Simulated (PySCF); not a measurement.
# Single-point calculation of SiCl2

SiCl2, computed with RPA (PBE)/STO-6G, RKS (PySCF 2.14.0).

The geometry comes from this level: PBE0-D4/def2-TZVP.

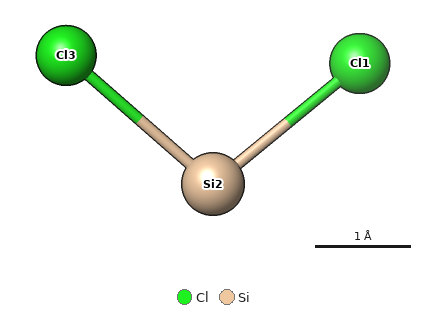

*The structure (ball-and-stick view, seen at a tilt; atoms are numbered from 1 in the order of the input).*

Bond lengths as drawn: Cl–Si 2.08 Å.

## Key numbers

```tsv
quantity	value
outcome	converged
total energy	−1204.025071 hartree
SCF energy	−1205.176029 hartree
correlation energy	−0.108388 hartree
basis functions	27
HOMO of the SCF reference	−4.44 eV
LUMO of the SCF reference	−1.03 eV
hardware	1 thread of Arm Neoverse V2, 24 GiB of memory available, shared host
wall time	3.6 s
peak memory	0.22 GiB
```

## Input file (job.py)
```python
from pyscf import gto, dft
from pyscf.gw.rpa import RPA

mol = gto.Mole()
mol.atom = [
    ('Cl', (0.293800, 1.603800, 0.338000)),
    ('Si', (-0.770100, -0.010400, -0.422000)),
    ('Cl', (0.476300, -1.593400, 0.084000)),
]
mol.verbose = 4
mol.max_memory = 1860
mol.charge = 0
mol.basis = 'sto-6g'
mol.build()

myscf = dft.RKS(mol, xc='pbe')
myscf.conv_tol = 1e-10
myscf.grids.level = 5
myscf.kernel()
if not myscf.converged:
    myscf = myscf.newton().run(myscf.mo_coeff, myscf.mo_occ)

rpa = RPA(myscf, frozen=15)
rpa.kernel()
e_exx = myscf.to_hf().energy_tot(myscf.make_rdm1())
e_tot = e_exx + rpa.e_corr
print('E(%s) = %.9f' % ('PBE', e_tot))
```

Launched with:
```bash
OMP_NUM_THREADS=1 python job.py
```

## Output
```
PySCF version 2.14.0

[INPUT] num. atoms = 3
[INPUT] num. electrons = 48
[INPUT] charge = 0
[INPUT] spin (= nelec alpha-beta = 2S) = 0
[INPUT] symmetry False subgroup None
[INPUT] Mole.unit = angstrom
[INPUT] Symbol           X                Y                Z      unit          X                Y                Z       unit  Magmom
[INPUT]  1 Cl     0.293800000000   1.603800000000   0.338000000000 AA    0.555201535397   3.030742758577   0.638727430103 Bohr   0.0
[INPUT]  2 Si    -0.770100000000  -0.010400000000  -0.422000000000 AA   -1.455278088528  -0.019653151695  -0.797464424566 Bohr   0.0
[INPUT]  3 Cl     0.476300000000  -1.593400000000   0.084000000000 AA    0.900076553130  -3.011089606882   0.158736994463 Bohr   0.0

nuclear repulsion = 168.862006424239
number of shells = 15
number of NR pGTOs = 162
number of NR cGTOs = 27
basis = sto-6g
ecp = {}

******** <class 'pyscf.dft.rks.RKS'> ********
method = RKS
initial guess = minao
damping factor = 0
level_shift factor = 0
DIIS = <class 'pyscf.scf.diis.CDIIS'>
diis_start_cycle = 1
diis_space = 8
diis_damp = 0
SCF conv_tol = 1e-10
SCF conv_tol_grad = None
SCF max_cycles = 50
direct_scf = True
direct_scf_tol = 1e-13
XC library pyscf.dft.libxc version 7.0.0
    S. Lehtola, C. Steigemann, M. J.T. Oliveira, and M. A.L. Marques.,  SoftwareX 7, 1–5 (2018)
XC functionals = pbe
    J. P. Perdew, K. Burke, and M. Ernzerhof.,  Phys. Rev. Lett. 77, 3865 (1996)
    J. P. Perdew, K. Burke, and M. Ernzerhof.,  Phys. Rev. Lett. 78, 1396 (1997)
    J. P. Perdew, K. Burke, and M. Ernzerhof.,  Phys. Rev. Lett. 77, 3865 (1996)
    J. P. Perdew, K. Burke, and M. Ernzerhof.,  Phys. Rev. Lett. 78, 1396 (1997)
radial grids:
    Treutler-Ahlrichs [JCP 102, 346 (1995); DOI:10.1063/1.469408] (M4) radial grids

becke partition: Becke, JCP 88, 2547 (1988); DOI:10.1063/1.454033
pruning grids: <function nwchem_prune>
grids dens level: 5
symmetrized grids: False
atomic radii adjust function: <function treutler_atomic_radii_adjust>
small_rho_cutoff = 0
Set gradient conv threshold to 1e-05
Initial guess from minao.
tot grids = 129648
init E= -1204.78135345603
  HOMO = -0.260118516249541  LUMO = -0.0754450328723337  gap/eV = 5.02522
cycle= 1 E= -1205.07818625517  delta_E= -0.297  |g|= 0.388  |ddm|= 2.22
  HOMO = -0.144650739208796  LUMO = -0.0891700629120224  gap/eV = 1.50971
cycle= 2 E= -1204.66066033074  delta_E= 0.418  |g|= 1.06  |ddm|= 2.77
  HOMO = -0.161564269570036  LUMO = -0.0395037504695702  gap/eV = 3.32144
cycle= 3 E= -1205.1756443687  delta_E= -0.515  |g|= 0.0289  |ddm|= 1.88
  HOMO = -0.163323881768283  LUMO = -0.0381710228684013  gap/eV = 3.40558
cycle= 4 E= -1205.17598722192  delta_E= -0.000343  |g|= 0.00846  |ddm|= 0.0592
  HOMO = -0.163099226449014  LUMO = -0.0378995272299517  gap/eV = 3.40686
cycle= 5 E= -1205.17602805663  delta_E= -4.08e-05  |g|= 0.00132  |ddm|= 0.0205
  HOMO = -0.163067414003537  LUMO = -0.0377212355104742  gap/eV = 3.41084
cycle= 6 E= -1205.17602902317  delta_E= -9.67e-07  |g|= 0.000164  |ddm|= 0.00278
  HOMO = -0.163063414924365  LUMO = -0.0377117406008354  gap/eV = 3.41099
cycle= 7 E= -1205.17602903907  delta_E= -1.59e-08  |g|= 5.12e-05  |ddm|= 0.000473
  HOMO = -0.163059427280589  LUMO = -0.0377042764231895  gap/eV = 3.41109
cycle= 8 E= -1205.17602904062  delta_E= -1.55e-09  |g|= 4.3e-06  |ddm|= 0.000146
  HOMO = -0.163059596678972  LUMO = -0.0377047936716098  gap/eV = 3.41108
cycle= 9 E= -1205.17602904063  delta_E= -1.16e-11  |g|= 6.05e-08  |ddm|= 9.9e-06
  HOMO = -0.163059588694403  LUMO = -0.0377047745731388  gap/eV = 3.41108
```

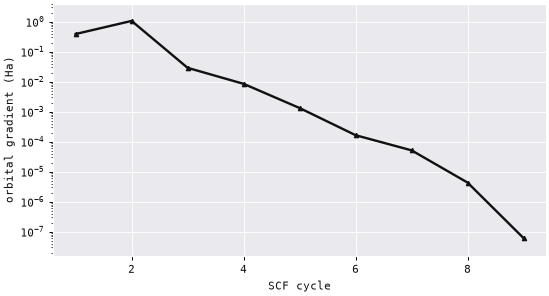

*Convergence of the self-consistent field: orbital gradient against the SCF cycle.*

The residual comes down, with one marked jump up, by a factor of about 2.5, at step 2.

```
Extra cycle  E= -1205.17602904063  delta_E= 1.59e-12  |g|= 9.71e-08  |ddm|= 4.66e-07
converged SCF energy = -1205.17602904063
ETB for Si: l = 0, exps = 0.2162941886 * 2^n , n = 0..15
ETB for Si: l = 1, exps = 0.2162941886 * 2^n , n = 0..13
ETB for Si: l = 2, exps = 0.2162941886 * 2^n , n = 0..11
ETB for Cl: l = 0, exps = 0.3114636314 * 2^n , n = 0..15
ETB for Cl: l = 1, exps = 0.3114636314 * 2^n , n = 0..13
ETB for Cl: l = 2, exps = 0.3114636314 * 2^n , n = 0..11

WARN: Even tempered Gaussians are generated as DF auxbasis for  Si Cl

******** <class 'pyscf.gw.rpa.RPA'> ********
method = RPA
nocc = 9  nmo = 12
frozen orbitals = 15
mem_avail = 1703.77  mem_blk = 0.01  auxlen = 354

******** <class 'pyscf.df.df.DF'> ********
auxbasis = auxmol.basis = {'Si': [[0, [np.float64(7087.5279720448), 1]], [0, [np.float64(3543.7639860224), 1]], [0, [np.float64(1771.8819930112), 1]], [0, [np.float64(885.9409965056), 1]], [0, [np.float64(442.9704982528), 1]], [0, [np.float64(221.4852491264), 1]], [0, [np.float64(110.7426245632), 1]], [0, [np.float64(55.3713122816), 1]], [0, [np.float64(27.6856561408), 1]], [0, [np.float64(13.8428280704), 1]], [0, [np.float64(6.9214140352), 1]], [0, [np.float64(3.4607070176), 1]], [0, [np.float64(1.7303535088), 1]], [0, [np.float64(0.8651767544), 1]], [0, [np.float64(0.4325883772), 1]], [0, [np.float64(0.2162941886), 1]], [1, [np.float64(1771.8819930112), 1]], [1, [np.float64(885.9409965056), 1]], [1, [np.float64(442.9704982528), 1]], [1, [np.float64(221.4852491264), 1]], [1, [np.float64(110.7426245632), 1]], [1, [np.float64(55.3713122816), 1]], [1, [np.float64(27.6856561408), 1]], [1, [np.float64(13.8428280704), 1]], [1, [np.float64(6.9214140352), 1]], [1, [np.float64(3.4607070176), 1]], [1, [np.float64(1.7303535088), 1]], [1, [np.float64(0.8651767544), 1]], [1, [np.float64(0.4325883772), 1]], [1, [np.float64(0.2162941886), 1]], [2, [np.float64(442.9704982528), 1]], [2, [np.float64(221.4852491264), 1]], [2, [np.float64(110.7426245632), 1]], [2, [np.float64(55.3713122816), 1]], [2, [np.float64(27.6856561408), 1]], [2, [np.float64(13.8428280704), 1]], [2, [np.float64(6.9214140352), 1]], [2, [np.float64(3.4607070176), 1]], [2, [np.float64(1.7303535088), 1]], [2, [np.float64(0.8651767544), 1]], [2, [np.float64(0.4325883772), 1]], [2, [np.float64(0.2162941886), 1]]], 'Cl': [[0, [np.float64(10206.0402737152), 1]], [0, [np.float64(5103.0201368576), 1]], [0, [np.float64(2551.5100684288), 1]], [0, [np.float64(1275.7550342144), 1]], [0, [np.float64(637.8775171072), 1]], [0, [np.float64(318.9387585536), 1]], [0, [np.float64(159.4693792768), 1]], [0, [np.float64(79.7346896384), 1]], [0, [np.float64(39.8673448192), 1]], [0, [np.float64(19.9336724096), 1]], [0, [np.float64(9.9668362048), 1]], [0, [np.float64(4.9834181024), 1]], [0, [np.float64(2.4917090512), 1]], [0, [np.float64(1.2458545256), 1]], [0, [np.float64(0.6229272628), 1]], [0, [np.float64(0.3114636314), 1]], [1, [np.float64(2551.5100684288), 1]], [1, [np.float64(1275.7550342144), 1]], [1, [np.float64(637.8775171072), 1]], [1, [np.float64(318.9387585536), 1]], [1, [np.float64(159.4693792768), 1]], [1, [np.float64(79.7346896384), 1]], [1, [np.float64(39.8673448192), 1]], [1, [np.float64(19.9336724096), 1]], [1, [np.float64(9.9668362048), 1]], [1, [np.float64(4.9834181024), 1]], [1, [np.float64(2.4917090512), 1]], [1, [np.float64(1.2458545256), 1]], [1, [np.float64(0.6229272628), 1]], [1, [np.float64(0.3114636314), 1]], [2, [np.float64(637.8775171072), 1]], [2, [np.float64(318.9387585536), 1]], [2, [np.float64(159.4693792768), 1]], [2, [np.float64(79.7346896384), 1]], [2, [np.float64(39.8673448192), 1]], [2, [np.float64(19.9336724096), 1]], [2, [np.float64(9.9668362048), 1]], [2, [np.float64(4.9834181024), 1]], [2, [np.float64(2.4917090512), 1]], [2, [np.float64(1.2458545256), 1]], [2, [np.float64(0.6229272628), 1]], [2, [np.float64(0.3114636314), 1]]]}
Lowest orbital energy difference:  1.2535e-01
E(RPA) = -1204.02324077167  E_corr = -0.108388304664746  E_hf = -1203.914852467
E(PBE) = -1204.025071431
```

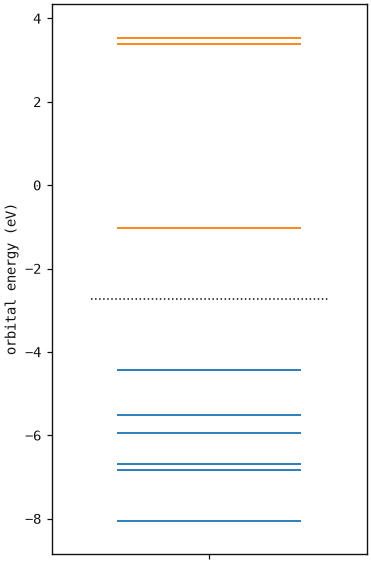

*Orbital energies near the frontier (SCF reference); the dotted line parts filled from empty levels, and levels within 0.02 eV of each other stand side by side.*

Highest filled −4.44 eV, lowest empty −1.03 eV, 3.41 eV apart.
